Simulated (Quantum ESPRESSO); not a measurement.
# Monolayer CdCl2: surface electronic structure, part 6 of 8

Aim: the bands that angle-resolved photoemission would see on monolayer CdCl2, and the vacuum level. Spin–orbit coupling is left out of the bands unless a step names it.

Quantum ESPRESSO 7.5; DFT, PBEsol, plane waves, ultrasoft GBRV pseudopotentials, scalar-relativistic.

So far. Step 2 (The crystal that the slab is cut from): At this level the gap is 2.90 eV on the k-mesh of the self-consistent run, which can miss the band edges.

## 8. Before relaxation: self-consistent run

The unrelaxed cell shows how much of the result comes from relaxation.

File scf.in:

```
&control
  calculation = 'scf'
  prefix = 'pes'
  outdir = './tmp'
  pseudo_dir = './pp'
  tprnfor = .true.
/
&system
  ibrav = 0
  nat = 3
  ntyp = 2
  ecutwfc = 40.0
  ecutrho = 200.0
  occupations = 'smearing'
  nbnd = 21
  smearing = 'fd'
  degauss = 0.00147
/
&electrons
  conv_thr = 1.8e-08
  mixing_beta = 0.3
  electron_maxstep = 120
  mixing_mode = 'local-TF'
/
ATOMIC_SPECIES
Cl 35.4500 cl_pbesol_v1.4.uspp.F.UPF
Cd 112.4140 cd_pbesol_v1.uspp.F.UPF
CELL_PARAMETERS angstrom
 4.077075690 0.000000000 0.000000000
 0.000000000 4.077075690 0.000000000
 0.000000000 0.000000000 17.874857451
ATOMIC_POSITIONS crystal
Cl 0.500000000 0.000000000 0.580416234
Cd 0.500000000 0.500000000 0.500000000
Cl 0.000000000 0.500000000 0.419583766
K_POINTS automatic
6 6 1 0 0 0
```

Started as:

```console
$ OMP_NUM_THREADS=1 mpirun -n 4 pw.x -nk 4 -in scf.in > scf.out
```

The program printed:

```text
[banner, memory and clock lines left out]
Program PWSCF v.7.5 starts

          URL

     Message from routine setup:
     using ibrav=0 with symmetry is DISCOURAGED, use correct ibrav instead

     G-vector sticks info

     bravais-lattice index     =            0
     lattice parameter (alat)  =       7.7046  a.u.
     unit-cell volume          =    2005.1032 (a.u.)^3
     number of atoms/cell      =            3
     number of atomic types    =            2
     number of electrons       =        26.00
     number of Kohn-Sham states=           21
     kinetic-energy cutoff     =      40.0000  Ry
     charge density cutoff     =     200.0000  Ry
     scf convergence threshold =      1.8E-08
     mixing beta               =       0.3000
     number of iterations used =            8  local-TF  mixing
     Exchange-correlation= SLA  PW   PSX  PSC
                           (   1   4  10   8   0   0   0)

     celldm(1)=   7.704556  celldm(2)=   0.000000  celldm(3)=   0.000000
     celldm(4)=   0.000000  celldm(5)=   0.000000  celldm(6)=   0.000000

     crystal axes: (cart. coord. in units of alat)
               a(1) = (   1.000000   0.000000   0.000000 )
               a(2) = (   0.000000   1.000000   0.000000 )
               a(3) = (   0.000000   0.000000   4.384235 )

     reciprocal axes: (cart. coord. in units 2 pi/alat)
               b(1) = (  1.000000  0.000000  0.000000 )
               b(2) = (  0.000000  1.000000  0.000000 )
               b(3) = (  0.000000  0.000000  0.228090 )

     PseudoPot. # 1 for Cl read from file:
     ./pp/cl_pbesol_v1.4.uspp.F.UPF
     Pseudo is Ultrasoft + core correction, Zval =  7.0
     Generated by new atomic code, or converted to UPF format
     Using radial grid of  909 points,  6 beta functions with:
                l(1) =   0
                l(2) =   0
                l(3) =   1
                l(4) =   1
                l(5) =   2
                l(6) =   2
     Q(r) pseudized with  8 coefficients,  rinner =    1.300   1.300   1.300
                                                       1.300   1.300

     PseudoPot. # 2 for Cd read from file:
     ./pp/cd_pbesol_v1.uspp.F.UPF
     Pseudo is Ultrasoft + core correction, Zval = 12.0
     Generated by new atomic code, or converted to UPF format
     Using radial grid of  889 points,  6 beta functions with:
                l(1) =   0
                l(2) =   0
                l(3) =   1
                l(4) =   1
                l(5) =   2
                l(6) =   2
     Q(r) pseudized with  6 coefficients,  rinner =    1.000   1.000   1.000
                                                       1.000   1.000

     atomic species   valence    mass     pseudopotential
     Cl                7.00    35.45000     Cl( 1.00)
     Cd               12.00   112.41400     Cd( 1.00)

      8 Sym. Ops. (no inversion) found

   Cartesian axes

     site n.     atom                  positions (alat units)
         1        Cl     tau(   1) = (   0.5000000   0.0000000   2.5446811  )
         2        Cd     tau(   2) = (   0.5000000   0.5000000   2.1921174  )
         3        Cl     tau(   3) = (   0.0000000   0.5000000   1.8395538  )

     number of k points=    10  Fermi-Dirac smearing, width (Ry)=  0.0015
                       cart. coord. in units 2pi/alat
        k(    1) = (   0.0000000   0.0000000   0.0000000), wk =   0.0555556
        k(    2) = (   0.0000000   0.1666667   0.0000000), wk =   0.2222222
        k(    3) = (   0.0000000   0.3333333   0.0000000), wk =   0.2222222
        k(    4) = (   0.0000000  -0.5000000   0.0000000), wk =   0.1111111
        k(    5) = (   0.1666667   0.1666667   0.0000000), wk =   0.2222222
        k(    6) = (   0.1666667   0.3333333   0.0000000), wk =   0.4444444
        k(    7) = (   0.1666667  -0.5000000   0.0000000), wk =   0.2222222
        k(    8) = (   0.3333333   0.3333333   0.0000000), wk =   0.2222222
        k(    9) = (   0.3333333  -0.5000000   0.0000000), wk =   0.2222222
        k(   10) = (  -0.5000000  -0.5000000   0.0000000), wk =   0.0555556

     Dense  grid:    95989 G-vectors     FFT dimensions: (  36,  36, 160)

     Smooth grid:    68533 G-vectors     FFT dimensions: (  32,  32, 144)

     Check: negative core charge=   -0.000001

     Initial potential from superposition of free atoms

     starting charge      25.4999, renormalised to      26.0000

     negative rho (up, down):  5.301E-02 0.000E+00
     Starting wfcs are   17 randomized atomic wfcs +    4 random wfcs

     per-process dynamical memory:    67.9 Mb

     Self-consistent Calculation

     iteration #  1     ecut=    40.00 Ry     beta= 0.30
     Davidson diagonalization with overlap
     ethr =  1.00E-02,  avg # of iterations =  8.2

     Threshold (ethr) on eigenvalues was too large:
     Diagonalizing with lowered threshold

     Davidson diagonalization with overlap
     ethr =  1.95E-04,  avg # of iterations =  5.9

     negative rho (up, down):  5.251E-02 0.000E+00

     total energy              =    -181.11932600 Ry
     estimated scf accuracy    <       0.05184012 Ry

     iteration #  2     ecut=    40.00 Ry     beta= 0.30
     Davidson diagonalization with overlap
     ethr =  1.99E-04,  avg # of iterations =  1.0

     negative rho (up, down):  5.152E-02 0.000E+00

     total energy              =    -181.10385030 Ry
     estimated scf accuracy    <       0.03368711 Ry

     iteration #  3     ecut=    40.00 Ry     beta= 0.30
     Davidson diagonalization with overlap
     ethr =  1.30E-04,  avg # of iterations =  2.0

     negative rho (up, down):  5.216E-02 0.000E+00

     total energy              =    -181.10878090 Ry
     estimated scf accuracy    <       0.00160932 Ry

     iteration #  4     ecut=    40.00 Ry     beta= 0.30
     Davidson diagonalization with overlap
     ethr =  6.19E-06,  avg # of iterations =  7.7

     negative rho (up, down):  5.425E-02 0.000E+00

     total energy              =    -181.10858703 Ry
     estimated scf accuracy    <       0.00080416 Ry

     iteration #  5     ecut=    40.00 Ry     beta= 0.30
     Davidson diagonalization with overlap
     ethr =  3.09E-06,  avg # of iterations =  3.3

     negative rho (up, down):  5.425E-02 0.000E+00

     total energy              =    -181.10868527 Ry
     estimated scf accuracy    <       0.00012213 Ry

     iteration #  6     ecut=    40.00 Ry     beta= 0.30
     Davidson diagonalization with overlap
     ethr =  4.70E-07,  avg # of iterations =  4.6

     negative rho (up, down):  5.424E-02 0.000E+00

     total energy              =    -181.10868391 Ry
     estimated scf accuracy    <       0.00007673 Ry

     iteration #  7     ecut=    40.00 Ry     beta= 0.30
     Davidson diagonalization with overlap
     ethr =  2.95E-07,  avg # of iterations =  2.6

     negative rho (up, down):  5.410E-02 0.000E+00

     total energy              =    -181.10868836 Ry
     estimated scf accuracy    <       0.00002319 Ry

     iteration #  8     ecut=    40.00 Ry     beta= 0.30
     Davidson diagonalization with overlap
     ethr =  8.92E-08,  avg # of iterations =  1.5

     negative rho (up, down):  5.198E-02 0.000E+00

     total energy              =    -181.10865501 Ry
     estimated scf accuracy    <       0.00001586 Ry

     iteration #  9     ecut=    40.00 Ry     beta= 0.30
     Davidson diagonalization with overlap
     ethr =  6.10E-08,  avg # of iterations =  7.0

     negative rho (up, down):  5.192E-02 0.000E+00

     total energy              =    -181.10865735 Ry
     estimated scf accuracy    <       0.00000437 Ry

     iteration # 10     ecut=    40.00 Ry     beta= 0.30
     Davidson diagonalization with overlap
     ethr =  1.68E-08,  avg # of iterations =  1.0

     negative rho (up, down):  5.119E-02 0.000E+00

     total energy              =    -181.10865355 Ry
     estimated scf accuracy    <       0.00000289 Ry

     iteration # 11     ecut=    40.00 Ry     beta= 0.30
     Davidson diagonalization with overlap
     ethr =  1.11E-08,  avg # of iterations =  4.0

     negative rho (up, down):  5.114E-02 0.000E+00

     total energy              =    -181.10865426 Ry
     estimated scf accuracy    <       0.00000038 Ry

     iteration # 12     ecut=    40.00 Ry     beta= 0.30
     Davidson diagonalization with overlap
     ethr =  1.47E-09,  avg # of iterations =  2.6

     negative rho (up, down):  5.106E-02 0.000E+00

     total energy              =    -181.10865428 Ry
     estimated scf accuracy    <       0.00000014 Ry

     iteration # 13     ecut=    40.00 Ry     beta= 0.30
     Davidson diagonalization with overlap
     ethr =  5.47E-10,  avg # of iterations =  2.4

     negative rho (up, down):  5.105E-02 0.000E+00

     total energy              =    -181.10865434 Ry
     estimated scf accuracy    <       0.00000002 Ry

     iteration # 14     ecut=    40.00 Ry     beta= 0.30
     Davidson diagonalization with overlap
     ethr =  7.98E-11,  avg # of iterations =  4.1

     negative rho (up, down):  5.103E-02 0.000E+00

     End of self-consistent calculation

          k = 0.0000 0.0000 0.0000 (  8549 PWs)   bands (ev):

   -18.3146 -18.1074 -11.6200 -11.6200 -11.3571 -11.3373 -11.1482  -7.3380
    -6.1963  -6.1963  -5.4475  -5.1968  -5.1968  -1.5800   0.7146   2.2465
     2.5341   3.1161   3.8687   4.3718   4.5428

          k = 0.0000 0.1667 0.0000 (  8543 PWs)   bands (ev):

   -18.2809 -18.1015 -11.6153 -11.5877 -11.3331 -11.2727 -11.1697  -7.5033
    -6.5008  -6.1211  -5.5056  -5.3729  -5.2059  -1.2149   1.2164   2.4292
     2.6830   3.1139   3.7909   4.4648   4.4893

          k = 0.0000 0.3333 0.0000 (  8562 PWs)   bands (ev):

   -18.2044 -18.0981 -11.6058 -11.5053 -11.2538 -11.2121 -11.1564  -8.0613
    -6.7818  -5.9582  -5.7351  -5.5359  -5.2357  -0.6804   2.1013   2.6203
     3.2067   3.5750   4.1003   4.2494   4.8870

          k = 0.0000-0.5000 0.0000 (  8596 PWs)   bands (ev):

   -18.1488 -18.1134 -11.6009 -11.4647 -11.2329 -11.1539 -11.1326  -8.3988
    -6.8626  -5.8665  -5.7433  -5.6846  -5.2602  -0.4899   2.3088   3.1581
     3.8900   3.9462   4.1184   4.5127   4.5526

          k = 0.1667 0.1667 0.0000 (  8547 PWs)   bands (ev):

   -18.2491 -18.0943 -11.6034 -11.5481 -11.3055 -11.2297 -11.1928  -7.6051
    -6.5348  -6.3409  -5.5828  -5.4189  -5.3442  -0.8246   1.7138   2.5706
     2.8319   3.0996   3.8533   3.9664   4.8831

          k = 0.1667 0.3333 0.0000 (  8569 PWs)   bands (ev):

   -18.1775 -18.0868 -11.5759 -11.4552 -11.2539 -11.2228 -11.1381  -8.0583
    -6.7395  -6.2949  -5.8015  -5.5998  -5.3979  -0.2505   2.3247   2.7331
     3.1540   3.5915   3.9873   4.3589   5.0063

          k = 0.1667-0.5000 0.0000 (  8560 PWs)   bands (ev):

   -18.1255 -18.0990 -11.5650 -11.4053 -11.2679 -11.1458 -11.1202  -8.3711
    -6.7523  -6.2921  -5.8201  -5.7181  -5.4309  -0.0443   2.2910   2.8516
     3.8731   3.9197   4.3870   4.7078   4.8301

          k = 0.3333 0.3333 0.0000 (  8557 PWs)   bands (ev):

   -18.1193 -18.0682 -11.4987 -11.3560 -11.2973 -11.1842 -11.1013  -8.2216
    -6.8680  -6.4060  -6.0405  -5.7608  -5.6052   0.3613   2.1322   2.2889
     3.7923   4.1461   4.6349   4.8329   5.3258

          k = 0.3333-0.5000 0.0000 (  8558 PWs)   bands (ev):

   -18.0788 -18.0699 -11.4624 -11.3282 -11.2921 -11.1225 -11.1042  -8.4275
    -6.8093  -6.4861  -6.0778  -5.8646  -5.7043   0.5751   1.9473   2.0264
     4.3247   4.8241   5.1885   5.2710   5.5477

          k =-0.5000-0.5000 0.0000 (  8572 PWs)   bands (ev):

   -18.0552 -18.0552 -11.3998 -11.3562 -11.2362 -11.0980 -11.0980  -8.5603
    -6.8641  -6.2847  -6.2847  -6.0163  -5.8165   0.7824   1.7190   1.7190
     4.5511   5.7593   5.8619   6.1034   6.1056

     the Fermi energy is    -3.0020 ev

!    total energy              =    -181.10865438 Ry
     estimated scf accuracy    <          5.9E-09 Ry
     smearing contrib. (-TS)   =       0.00000000 Ry
     internal energy E=F+TS    =    -181.10865438 Ry

     The total energy is F=E-TS. E is the sum of the following terms:
     one-electron contribution =    -543.16360486 Ry
     hartree contribution      =     280.41723324 Ry
     xc contribution           =     -57.70392354 Ry
     ewald contribution        =     139.34164079 Ry

     convergence has been achieved in  14 iterations

     negative rho (up, down):  5.103E-02 0.000E+00

     Forces acting on atoms (cartesian axes, Ry/au):

     atom    1 type  1   force =     0.00000000    0.00000000   -0.00448427
     atom    2 type  2   force =     0.00000000    0.00000000    0.00000000
     atom    3 type  1   force =     0.00000000    0.00000000    0.00448427

     Total force =     0.006342     Total SCF correction =     0.000216

     XML data file, charge density, pseudopotentials, collected wavefunctions

                                        0.00s GPU  (     211 calls)
```

Wall time 25 s (4 MPI ranks of Arm Neoverse V1, shared host); 1.7 min of CPU time.

Numbers from this step:

```
free energy       : -2464.1088 eV
Fermi energy      : -3.002 eV
gap on the k-mesh : 3.617 eV
```

## 9. Before relaxation: planar potential

pp.x writes the bare plus Hartree potential and average.x takes its planar mean, whose flat part in the vacuum is the vacuum level.

File pp.in:

```
&inputpp
  prefix = 'pes'
  outdir = './tmp'
  filplot = 'v.dat'
  plot_num = 11
/
```

File average.in:

```
1
v.dat
1.0
400
3
3.779
```

Started as:

```console
$ OMP_NUM_THREADS=1 pp.x -in pp.in > pp.out
$ OMP_NUM_THREADS=1 average.x < average.in > average.out
```

The program printed:

```text
[banner, memory and clock lines left out]
Program POST-PROC v.7.5 starts

          URL

     ./tmp/pes.save/

     IMPORTANT: XC functional enforced from input :
     Exchange-correlation= PBESOL
                           (   1   4  10   8   0   0   0)
     Any further DFT definition will be discarded
     Please, verify this is what you really want

     G-vector sticks info

     Check: negative core charge=   -0.000001

     negative rho (up, down):  5.103E-02 0.000E+00

     Calling punch_plot, plot_num =  11
     Writing data to file  v.dat
     Message from routine chdens:
     namelist plot not found or invalid, exiting
```

Wall time 2.3 s (1 MPI rank).

This step gave:

- ionisation potential, upper face: 7.928 eV
- upper vacuum level less the lowest empty level (Kohn–Sham affinity): 4.311 eV
- ionisation potential, lower face: 7.928 eV

From the valence-band maximum. Table of planar mean, electrostatic potential by z:

```csv
z (Å),"planar mean, electrostatic potential (eV)"
0,7.93
1,7.93
2,7.93
3,7.93
4,7.93
5,7.92
6,7.76
7,2.88
8,0.185
9,-1.80
10,-1.07
11,4.58
12,7.82
13,7.92
14,7.93
15,7.93
16,7.93
17,7.93
```

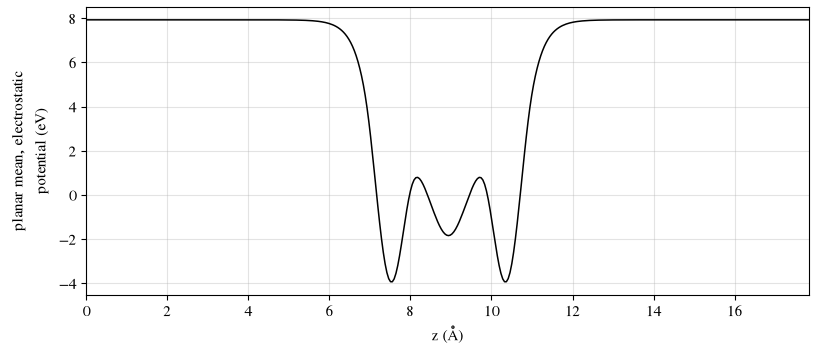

Planar mean, electrostatic potential against z.

(Continued in part 7 of 8.)

[Logs are printed without paths, hosts, clocks, repeated set-up lines and the standing remarks that a program may print on its own settings, such as how far it seeks lower states.]

[Hosts, paths, dates, database ids (printed as entryN), source tags and the programs' standing remarks are cut or masked in the printed files.]

[Maps of the electrostatic potential energy from the unnamed code leave out the sawtooth potential of an applied field or a dipole correction, so their vacuum need not be flat; work functions include it.]
